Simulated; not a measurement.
**MnV: properties at the relaxed cell**

The task, for MnV: see whether it has a gap, which orbitals make up the states near it and how charge is shared, compare with the cell as listed and fit an equation of state.

Method: DFT PBE, scalar-relativistic, plane waves, PAW.

1 further run of the same task is left out (set aside as unsound or not needed).

## (1) The system as given

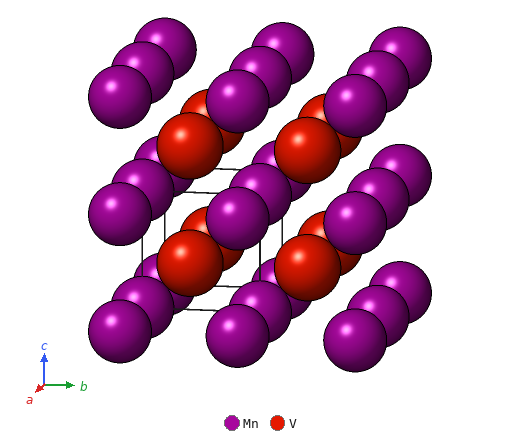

The starting structure, seen slightly off an axis (manganese purple, vanadium red). 2×2×2 cells are drawn. Atoms on the faces are drawn again on the opposite ones.

Structure file:

```cif
data_structure
_symmetry_space_group_name_H-M 'P 1'
_symmetry_Int_Tables_number 1
_cell_length_a 2.8714
_cell_length_b 2.8714
_cell_length_c 2.8714
_cell_angle_alpha 90.000
_cell_angle_beta 90.000
_cell_angle_gamma 90.000
_cell_volume 23.68
loop_
_atom_site_label
_atom_site_type_symbol
_atom_site_fract_x
_atom_site_fract_y
_atom_site_fract_z
_atom_site_occupancy
Mn1 Mn 0.00000 0.00000 0.00000 1
V1 V 0.50000 0.50000 0.50000 1
```

This cell was relaxed beforehand with the same method: volume 11.84 Å³/atom, gap on the mesh none (metal).

## (2) Static run: bands, density of states and charges

Contents of input.yaml:

```yaml
crystal:
  lattice:
    - [2.8714344238, 0.0, 0.0]
    - [0.0, 2.8714344238, 0.0]
    - [0.0, 0.0, 2.8714344238]
  atoms:
    - { symbol: Mn, position: [0.0, 0.0, 0.0] }
    - { symbol: V, position: [0.5, 0.5, 0.5] }
basis:
  ecutwfc: 420
kpoints:
  mp_grid: { grid: [14, 14, 14] }
  band_path:
    path:
      - [[0.0, 0.0, 0.0], [0.0, 0.5, 0.0], [0.5, 0.5, 0.0], [0.0, 0.0, 0.0], [0.5, 0.5, 0.5], [0.0, 0.5, 0.0]]
      - [[0.5, 0.5, 0.5], [0.5, 0.5, 0.0]]
    npoints: 14
hamiltonian:
  xc: pbe
scf:
  occupations: { method: gaussian, width: 0.1 }
  n_extra_bands: 6
output:
  forces: true
  stress: true
  eigenvalues: true
  populations: true
  dos: { projected: true, de: 0.02, nscf_kmesh: { grid: [21, 21, 21] } }
  bader: true
  write_density: true
  write_potential: true
  elf: true
  volumetric_format: npy
```

Run with:

```console
dft run input.yaml --threads 1 --pin off --max-ram 2560MiB --backend cpu --events-out ev --progress --plain --runs-dir out
```

Log (excerpt; [...] marks lines left out):

```text
Warning: RAYON_NUM_THREADS=1 ignored (pool sized by the plan → 1); use --threads N
scf.n_extra_bands = 6 over 14 filled bands (N_el = 28.0): the run solves 20 bands
[...]
Pseudopotentials: kind: paw
Pseudopotential: Mn, paw, valence charge 15, recommended cutoff 420 eV (normal), Mn.paw
Pseudopotential: V, paw, valence charge 13, recommended cutoff 420 eV (normal), V.paw
Functional definition: PBE
[...]
Crystal: 2 atoms, lattice volume = 23.675 Å³
Basis set: ecut = 420 eV, 461 PW (Γ), exchange–correlation on 40×40×40 points (8 copies of the dense FFT grid, shifted against one another)
Bands: 20, of which v1, the nominal top of the filled ones, is band 14 counted from 1 (13 counted from 0)
Symmetry: 48 space group operations
Space group: Pm-3m (ITA 221), of the structure as read, at distance tolerance 2.9e-5 Å
k-points: 120 of 2744
[...]
SCF iter   1: F=—  HF=-6811.832136 eV  |F-HF|=—  |Δ(HF+E_count)|=         —  Δρ=8.87e-3  dr2=2.08e-2  ethr=1.77e-3  ⟨swp⟩=4.1  Hψ=8599  notcnv=0
[...]
SCF iter   6: F=-6811.831336 eV  HF=-6811.831336 eV  |F-HF|=6.94e-10  |Δ(HF+E_count)|=   1.04e-8  Δρ=3.28e-6  dr2=9.59e-10  ethr=3.57e-10  ⟨swp⟩=8.6  Hψ=13987  notcnv=0
[...]
NSCF: frozen V_eff on 86 k-points
NSCF: frozen V_eff on 286 k-points
SCF converged after 6 iterations
Free energy (F): -6811.831336 eV
[...]
E sigma→0 (E₀):  -6811.829953 eV
Entropy (-TS):   -0.002767 eV (-1.383 meV/atom)
Fermi energy:    18.964474 eV
[...]
--- Forces (eV/Å), atoms counted from 1 ---
  atom   1  Mn    -0.00000000     0.00000000    -0.00000000
  atom   2  V      0.00000000    -0.00000000     0.00000000
[...]
--- Stress (GPa, compression-positive) ---
        0.036196       0.000000       0.000000
        0.000000       0.036196       0.000000
        0.000000       0.000000       0.036196
  P = ⅓ Tr σ = 0.0362 GPa (0.362 kbar)
--- Band table (eV; the first three rows and the last of 120) ---
  k-point 0: bands = ["-60.1522", "-45.3183", "-28.8746", "-28.8746", "-28.8746", "-19.0228", "-19.0228", "-19.0228", "11.2262", "14.8410", "14.8410", "18.1052", "18.1052", "18.1052", "20.2164", "20.2164", "21.6717", "21.6717", "21.6717", "29.3596"]
[...]
--- Löwdin populations: 2 sites ---
  site symbol       q [e]
     0     Mn     14.9259
     1      V     12.7453
  spilling = 0.011742 (of n_electrons = 28.000000)
--- Bader charges: 2 sites ---
  site symbol  charge [e]  shift [e]
     0     Mn     -0.7050     0.0043
     1      V      0.7050     0.0043
  estimated error of the sums over rays = 7.3e-4 e
```

Wall time 19 s (1 thread of an Arm CPU, shared host); peak memory 0.35 GiB.

By site:

```
atom  Löwdin electrons  Bader charge (e)  Bader volume (Å³)
 Mn1             14.93             -0.70               13.5
  V2             12.75             +0.70               10.2
```

The Löwdin counts miss 0.33 of the 28 electrons, which the atomic orbitals do not span, so they are no charges.

bands.tsv at the labelled points (eV, zero at the Fermi level; the bands nearest the Fermi level):

| point | band 11 | band 12 | band 13 | band 14 | band 15 | band 16 | band 17 | band 18 |
| --- | --- | --- | --- | --- | --- | --- | --- | --- |
| Γ | -4.12 | -0.86 | -0.86 | -0.86 | 1.25 | 1.25 | 2.71 | 2.71 |
| X | -1.94 | -1.34 | -0.70 | -0.70 | 0.15 | 0.18 | 0.18 | 1.53 |
| M | -2.31 | -2.31 | 0.84 | 0.93 | 1.12 | 1.12 | 1.50 | 2.42 |
| Γ | -4.12 | -0.86 | -0.86 | -0.86 | 1.25 | 1.25 | 2.71 | 2.71 |
| R | -2.21 | -2.20 | -2.20 | -2.20 | 0.89 | 0.89 | 2.49 | 2.49 |
| X | -1.94 | -1.34 | -0.70 | -0.70 | 0.15 | 0.18 | 0.18 | 1.53 |
| R | -2.21 | -2.20 | -2.20 | -2.20 | 0.89 | 0.89 | 2.49 | 2.49 |
| M | -2.31 | -2.31 | 0.84 | 0.93 | 1.12 | 1.12 | 1.50 | 2.42 |

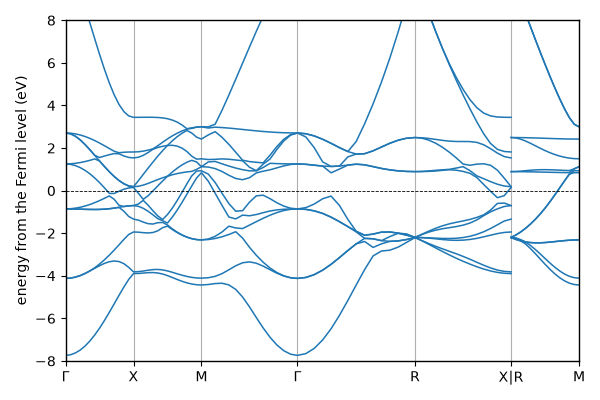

Bands along the path. Deeper bands lie below the window drawn.

Counts of states by energy window (eV from the Fermi level), total and by projection:

```csv
from,to,total,Mn 4s,Mn 3d,V 4s,V 3d
-7,-6,0.16,0.07,0.00,0.08,0.00
-6,-5,0.29,0.12,0.01,0.13,0.02
-5,-4,0.86,0.24,0.20,0.18,0.23
-4,-3,2.44,0.18,1.09,0.21,0.93
-3,-2,2.80,0.02,1.62,0.03,1.06
-2,-1,3.89,0.10,2.23,0.11,1.30
-1,0,1.51,0.04,0.94,0.06,0.36
0,1,2.82,0.01,1.24,0.03,1.48
1,2,3.95,0.10,1.66,0.02,2.10
```

The solved bands begin to run out at 2.9 eV, so nothing above is shown.

A further 16 or so states lie below the table's range.

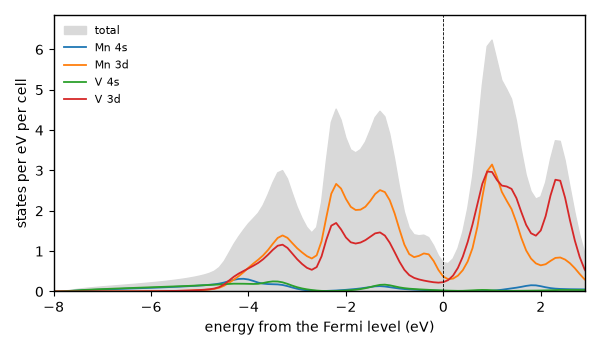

Total and projected density of states, smoothed over about 0.40 eV.

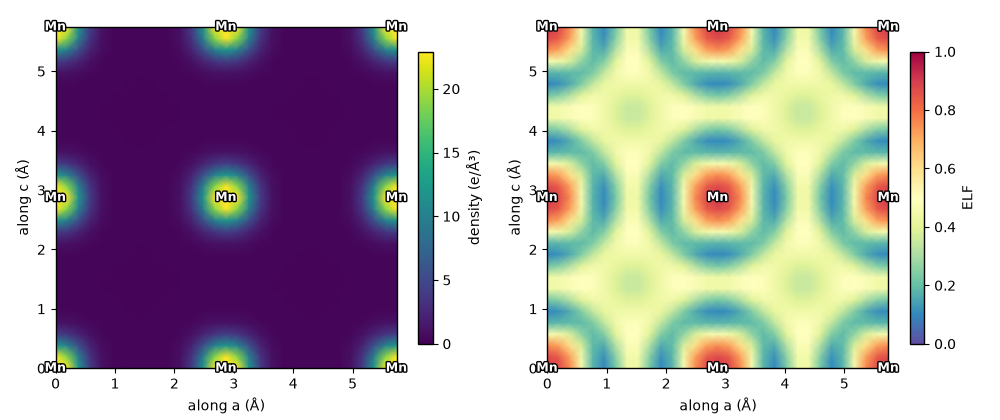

Density (left) and ELF (right) in a lattice plane of the grid's cell (edges 2.87 and 2.87 Å, at 0.000 of the third edge), which holds Mn. Only atoms in the plane are labelled; the density scale stops at 22.92 e/Å³. Both are smooth fields of the valence electrons: close to the nuclei they are not physical.

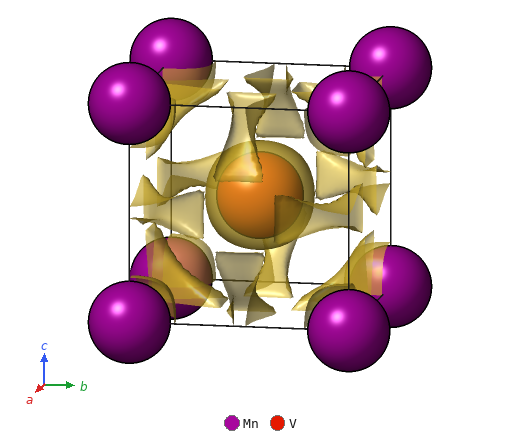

Surface of ELF = 0.44, drawn in one cell.

Outside the cores ELF peaks at 0.50 between the atoms, 1.5 Å from Mn.

## (3) Back to the database's cell

Contents of input.yaml:

```yaml
crystal:
  lattice:
    - [2.9, 0.0, 0.0]
    - [0.0, 2.9, 0.0]
    - [0.0, 0.0, 2.9]
  atoms:
    - { symbol: Mn, position: [0.0, 0.0, 0.0] }
    - { symbol: V, position: [0.5, 0.5, 0.5] }
basis:
  ecutwfc: 420
kpoints:
  mp_grid: { grid: [14, 14, 14] }
hamiltonian:
  xc: pbe
scf:
  occupations: { method: gaussian, width: 0.1 }
output:
  forces: true
  stress: true
  eigenvalues: true
  populations: true
```

Run with:

```console
dft run input.yaml --threads 1 --pin off --max-ram 2560MiB --backend cpu --events-out ev --progress --plain --runs-dir out
```

Log (excerpt; [...] marks lines left out):

```text
Warning: RAYON_NUM_THREADS=1 ignored (pool sized by the plan → 1); use --threads N
[...]
Pseudopotentials: kind: paw
Pseudopotential: Mn, paw, valence charge 15, recommended cutoff 420 eV (normal), Mn.paw
Pseudopotential: V, paw, valence charge 13, recommended cutoff 420 eV (normal), V.paw
Functional definition: PBE
[...]
Crystal: 2 atoms, lattice volume = 24.389 Å³
Basis set: ecut = 420 eV, 461 PW (Γ), exchange–correlation on 40×40×40 points (8 copies of the dense FFT grid, shifted against one another)
Bands: 18, of which v1, the nominal top of the filled ones, is band 14 counted from 1 (13 counted from 0)
Symmetry: 48 space group operations
Space group: Pm-3m (ITA 221), of the structure as read, at distance tolerance 2.9e-5 Å
k-points: 120 of 2744
[...]
SCF iter   1: F=—  HF=-6811.816664 eV  |F-HF|=—  |Δ(HF+E_count)|=         —  Δρ=8.44e-3  dr2=1.99e-2  ethr=1.77e-3  ⟨swp⟩=3.5  Hψ=7621  notcnv=0
[...]
SCF converged after 7 iterations
Free energy (F): -6811.816025 eV
[...]
E sigma→0 (E₀):  -6811.814633 eV
Entropy (-TS):   -0.002785 eV (-1.392 meV/atom)
Fermi energy:    18.316876 eV
[...]
--- Forces (eV/Å), atoms counted from 1 ---
  atom   1  Mn    -0.00000000     0.00000000     0.00000000
  atom   2  V      0.00000000    -0.00000000     0.00000000
[...]
--- Stress (GPa, compression-positive) ---
       -6.733023      -0.000000       0.000000
       -0.000000      -6.733023       0.000000
        0.000000       0.000000      -6.733023
  P = ⅓ Tr σ = -6.7330 GPa (-67.330 kbar)
--- Band table (eV; the first three rows and the last of 120) ---
  k-point 0: bands = ["-60.7929", "-45.9979", "-29.5145", "-29.5145", "-29.5145", "-19.7087", "-19.7087", "-19.7087", "10.6824", "14.3670", "14.3670", "17.4938", "17.4938", "17.4938", "19.5264", "19.5264", "20.9169", "20.9169"]
[...]
--- Löwdin populations: 2 sites ---
  site symbol       q [e]
     0     Mn     14.9213
     1      V     12.7413
  spilling = 0.012050 (of n_electrons = 28.000000)
```

Wall time 2.9 s (1 thread of an Arm CPU, shared host); peak memory 0.34 GiB.

By site:

```
atom  Löwdin electrons
 Mn1             14.92
  V2             12.74
```

The Löwdin counts miss 0.34 of the 28 electrons, which the atomic orbitals do not span, so they are no charges.

## (4) The cell scaled to 0.97 of its volume

Edit input.yaml of step 3 so:

```diff
@@ -2,5 +2,5 @@
   lattice:
-    - [2.9, 0.0, 0.0]
-    - [0.0, 2.9, 0.0]
-    - [0.0, 0.0, 2.9]
+    - [2.8424280525, 0.0, 0.0]
+    - [0.0, 2.8424280525, 0.0]
+    - [0.0, 0.0, 2.8424280525]
   atoms:
@@ -20,2 +20,5 @@
   eigenvalues: true
-  populations: true
+  write_density: true
+  write_potential: true
+  elf: true
+  volumetric_format: npy
```

Run with:

```console
dft run input.yaml --threads 1 --pin off --max-ram 2560MiB --backend cpu --events-out ev --progress --plain --runs-dir out
```

Log (excerpt; [...] marks lines left out):

```text
Warning: RAYON_NUM_THREADS=1 ignored (pool sized by the plan → 1); use --threads N
[...]
Pseudopotentials: kind: paw
Pseudopotential: Mn, paw, valence charge 15, recommended cutoff 420 eV (normal), Mn.paw
Pseudopotential: V, paw, valence charge 13, recommended cutoff 420 eV (normal), V.paw
Functional definition: PBE
[...]
Crystal: 2 atoms, lattice volume = 22.965 Å³
Basis set: ecut = 420 eV, 461 PW (Γ), exchange–correlation on 40×40×40 points (8 copies of the dense FFT grid, shifted against one another)
Bands: 18, of which v1, the nominal top of the filled ones, is band 14 counted from 1 (13 counted from 0)
Symmetry: 48 space group operations
Space group: Pm-3m (ITA 221), of the structure as read, at distance tolerance 2.8e-5 Å
k-points: 120 of 2744
[...]
SCF iter   1: F=—  HF=-6811.815154 eV  |F-HF|=—  |Δ(HF+E_count)|=         —  Δρ=9.08e-3  dr2=2.05e-2  ethr=1.77e-3  ⟨swp⟩=3.7  Hψ=7628  notcnv=0
[...]
SCF iter   6: F=-6811.814179 eV  HF=-6811.814179 eV  |F-HF|=2.24e-8  |Δ(HF+E_count)|=   2.36e-7  Δρ=1.96e-5  dr2=5.65e-8  ethr=3.57e-10  ⟨swp⟩=6.2  Hψ=13359  notcnv=0
[...]
SCF converged after 6 iterations
Free energy (F): -6811.814179 eV
[...]
E sigma→0 (E₀):  -6811.812730 eV
Entropy (-TS):   -0.002896 eV (-1.448 meV/atom)
Fermi energy:    19.647521 eV
[...]
--- Forces (eV/Å), atoms counted from 1 ---
  atom   1  Mn    -0.00000000     0.00000000     0.00000000
  atom   2  V      0.00000000     0.00000000    -0.00000000
[...]
--- Stress (GPa, compression-positive) ---
        7.920568      -0.000000      -0.000000
        0.000000       7.920568       0.000000
        0.000000       0.000000       7.920568
  P = ⅓ Tr σ = 7.9206 GPa (79.206 kbar)
--- Band table (eV; the first three rows and the last of 120) ---
  k-point 0: bands = ["-59.4774", "-44.6037", "-28.2005", "-28.2005", "-28.2005", "-18.3007", "-18.3007", "-18.3007", "11.8060", "15.3382", "15.3382", "18.7487", "18.7487", "18.7487", "20.9433", "20.9433", "22.4678", "22.4678"]
[...]
```

It took 2.9 s on 1 thread of an Arm CPU, shared host; peak memory 0.34 GiB.

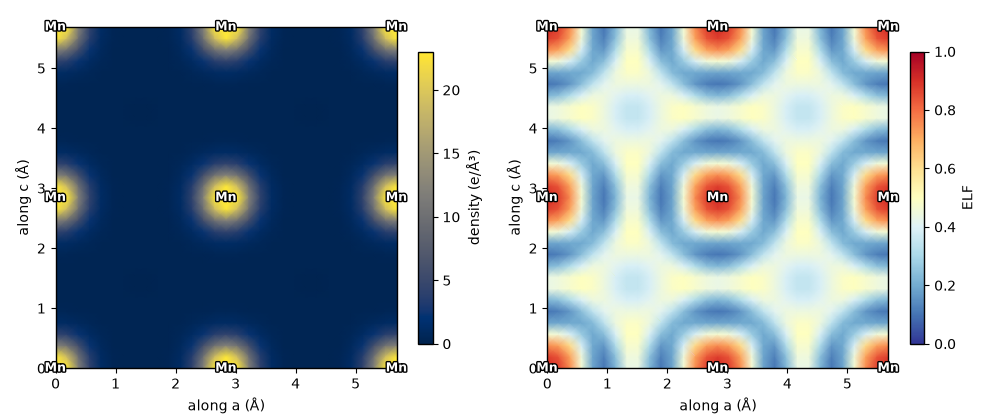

Density (left) and ELF (right) in a lattice plane of the grid's cell (edges 2.84 and 2.84 Å, at 0.000 of the third edge), which holds Mn. Only atoms in the plane are labelled; the density scale stops at 23.03 e/Å³. Both are smooth fields of the valence electrons: close to the nuclei they are not physical.

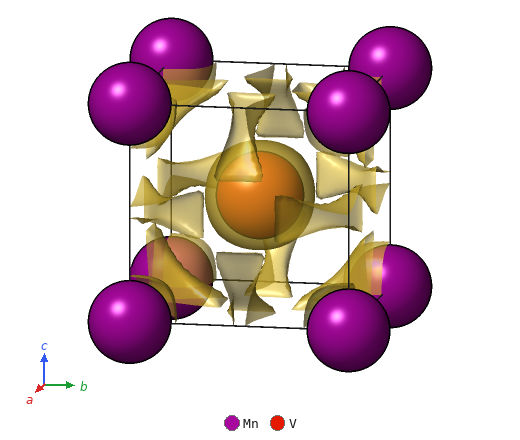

Surface of ELF = 0.44, drawn in one cell.

Outside the cores ELF peaks at 0.50 between the atoms, 1.4 Å from Mn.

## (5) Volume × 1.03

Contents of input.yaml:

```yaml
crystal:
  lattice:
    - [2.8998663167, 0.0, 0.0]
    - [0.0, 2.8998663167, 0.0]
    - [0.0, 0.0, 2.8998663167]
  atoms:
    - { symbol: Mn, position: [0.0, 0.0, 0.0] }
    - { symbol: V, position: [0.5, 0.5, 0.5] }
basis:
  ecutwfc: 420
kpoints:
  mp_grid: { grid: [14, 14, 14] }
hamiltonian:
  xc: pbe
scf:
  occupations: { method: gaussian, width: 0.1 }
output:
  forces: true
  stress: true
  eigenvalues: true
```

Run with:

```console
dft run input.yaml --threads 1 --pin off --max-ram 2560MiB --backend cpu --events-out ev --progress --plain --runs-dir out
```

Log (excerpt; [...] marks lines left out):

```text
Warning: RAYON_NUM_THREADS=1 ignored (pool sized by the plan → 1); use --threads N
[...]
Pseudopotentials: kind: paw
Pseudopotential: Mn, paw, valence charge 15, recommended cutoff 420 eV (normal), Mn.paw
Pseudopotential: V, paw, valence charge 13, recommended cutoff 420 eV (normal), V.paw
Functional definition: PBE
[...]
Crystal: 2 atoms, lattice volume = 24.386 Å³
Basis set: ecut = 420 eV, 461 PW (Γ), exchange–correlation on 40×40×40 points (8 copies of the dense FFT grid, shifted against one another)
Bands: 18, of which v1, the nominal top of the filled ones, is band 14 counted from 1 (13 counted from 0)
Symmetry: 48 space group operations
Space group: Pm-3m (ITA 221), of the structure as read, at distance tolerance 2.9e-5 Å
k-points: 120 of 2744
[...]
SCF iter   1: F=—  HF=-6811.816808 eV  |F-HF|=—  |Δ(HF+E_count)|=         —  Δρ=8.44e-3  dr2=1.99e-2  ethr=1.77e-3  ⟨swp⟩=3.5  Hψ=7623  notcnv=0
[...]
SCF iter   7: F=-6811.816168 eV  HF=-6811.816168 eV  |F-HF|=9.59e-10  |Δ(HF+E_count)|=   1.28e-8  Δρ=2.77e-6  dr2=1.45e-9  ethr=3.57e-10  ⟨swp⟩=5.0  Hψ=8403  notcnv=0
[...]
SCF converged after 7 iterations
Free energy (F): -6811.816168 eV
[...]
E sigma→0 (E₀):  -6811.814776 eV
Entropy (-TS):   -0.002785 eV (-1.392 meV/atom)
Fermi energy:    18.319852 eV
[...]
--- Forces (eV/Å), atoms counted from 1 ---
  atom   1  Mn    -0.00000000     0.00000000     0.00000000
  atom   2  V      0.00000000     0.00000000    -0.00000000
[...]
--- Stress (GPa, compression-positive) ---
       -6.703642       0.000000       0.000000
        0.000000      -6.703642       0.000000
        0.000000       0.000000      -6.703642
  P = ⅓ Tr σ = -6.7036 GPa (-67.036 kbar)
--- Band table (eV; the first three rows and the last of 120) ---
  k-point 0: bands = ["-60.7900", "-45.9948", "-29.5115", "-29.5115", "-29.5115", "-19.7055", "-19.7055", "-19.7055", "10.6849", "14.3692", "14.3692", "17.4966", "17.4966", "17.4966", "19.5296", "19.5296", "20.9203", "20.9203"]
[...]
```

Wall time 2.3 s (1 thread of an Arm CPU, shared host); peak memory 0.33 GiB.

## (6) Volume × 0.94

Edit input.yaml of step 5 so:

```diff
@@ -2,5 +2,5 @@
   lattice:
-    - [2.8998663167, 0.0, 0.0]
-    - [0.0, 2.8998663167, 0.0]
-    - [0.0, 0.0, 2.8998663167]
+    - [2.8128172736, 0.0, 0.0]
+    - [0.0, 2.8128172736, 0.0]
+    - [0.0, 0.0, 2.8128172736]
   atoms:
```

Run with:

```console
dft run input.yaml --threads 1 --pin off --max-ram 2560MiB --backend cpu --events-out ev --progress --plain --runs-dir out
```

Log (excerpt; [...] marks lines left out):

```text
[...]
SCF converged after 6 iterations
Free energy (F): -6811.759184 eV
[...]
E sigma→0 (E₀):  -6811.757628 eV
Entropy (-TS):   -0.003111 eV (-1.556 meV/atom)
Fermi energy:    20.374656 eV
[...]
--- Forces (eV/Å), atoms counted from 1 ---
  atom   1  Mn    -0.00000000     0.00000000    -0.00000000
  atom   2  V      0.00000000     0.00000000    -0.00000000
[...]
--- Stress (GPa, compression-positive) ---
       17.134009       0.000000       0.000000
        0.000000      17.134009       0.000000
        0.000000       0.000000      17.134009
  P = ⅓ Tr σ = 17.1340 GPa (171.340 kbar)
--- Band table (eV; the first three rows and the last of 120) ---
  k-point 0: bands = ["-58.7614", "-43.8468", "-27.4853", "-27.4853", "-27.4853", "-17.5348", "-17.5348", "-17.5348", "12.4287", "15.8634", "15.8634", "19.4308", "19.4308", "19.4308", "21.7143", "21.7143", "23.3135", "23.3135"]
[...]
```

Wall time 2.1 s (1 thread of an Arm CPU, shared host); peak memory 0.33 GiB.

## (7) Point at V/V0 = 1.06

Edit input.yaml of step 6 so:

```diff
@@ -2,5 +2,5 @@
   lattice:
-    - [2.8128172736, 0.0, 0.0]
-    - [0.0, 2.8128172736, 0.0]
-    - [0.0, 0.0, 2.8128172736]
+    - [2.9277513572, 0.0, 0.0]
+    - [0.0, 2.9277513572, 0.0]
+    - [0.0, 0.0, 2.9277513572]
   atoms:
```

Run with:

```console
dft run input.yaml --threads 1 --pin off --max-ram 2560MiB --backend cpu --events-out ev --progress --plain --runs-dir out
```

Log (excerpt; [...] marks lines left out):

```text
Warning: RAYON_NUM_THREADS=1 ignored (pool sized by the plan → 1); use --threads N
[...]
Pseudopotentials: kind: paw
Pseudopotential: Mn, paw, valence charge 15, recommended cutoff 420 eV (normal), Mn.paw
Pseudopotential: V, paw, valence charge 13, recommended cutoff 420 eV (normal), V.paw
Functional definition: PBE
[...]
Crystal: 2 atoms, lattice volume = 25.096 Å³
Basis set: ecut = 420 eV, 461 PW (Γ), exchange–correlation on 40×40×40 points (8 copies of the dense FFT grid, shifted against one another)
Bands: 18, of which v1, the nominal top of the filled ones, is band 14 counted from 1 (13 counted from 0)
Symmetry: 48 space group operations
Space group: Pm-3m (ITA 221), of the structure as read, at distance tolerance 2.9e-5 Å
k-points: 120 of 2744
[...]
SCF iter   1: F=—  HF=-6811.773882 eV  |F-HF|=—  |Δ(HF+E_count)|=         —  Δρ=7.93e-3  dr2=1.85e-2  ethr=1.77e-3  ⟨swp⟩=3.5  Hψ=7607  notcnv=0
[...]
SCF converged after 7 iterations
Free energy (F): -6811.773355 eV
[...]
E sigma→0 (E₀):  -6811.771903 eV
Entropy (-TS):   -0.002905 eV (-1.452 meV/atom)
Fermi energy:    17.709285 eV
[...]
--- Forces (eV/Å), atoms counted from 1 ---
  atom   1  Mn     0.00000000    -0.00000000    -0.00000000
  atom   2  V      0.00000000     0.00000000     0.00000000
[...]
--- Stress (GPa, compression-positive) ---
      -12.456457      -0.000000       0.000000
       -0.000000     -12.456457       0.000000
        0.000000       0.000000     -12.456457
  P = ⅓ Tr σ = -12.4565 GPa (-124.565 kbar)
--- Band table (eV; the first three rows and the last of 120) ---
  k-point 0: bands = ["-61.3936", "-46.6358", "-30.1145", "-30.1145", "-30.1145", "-20.3518", "-20.3518", "-20.3518", "10.1786", "13.9209", "13.9209", "16.9202", "16.9202", "16.9202", "18.8795", "18.8795", "20.2102", "20.2102"]
[...]
```

Run time: 3.1 s. Hardware: 1 thread of an Arm CPU, shared host; peak memory 0.34 GiB.

[end of part 1 of 2]
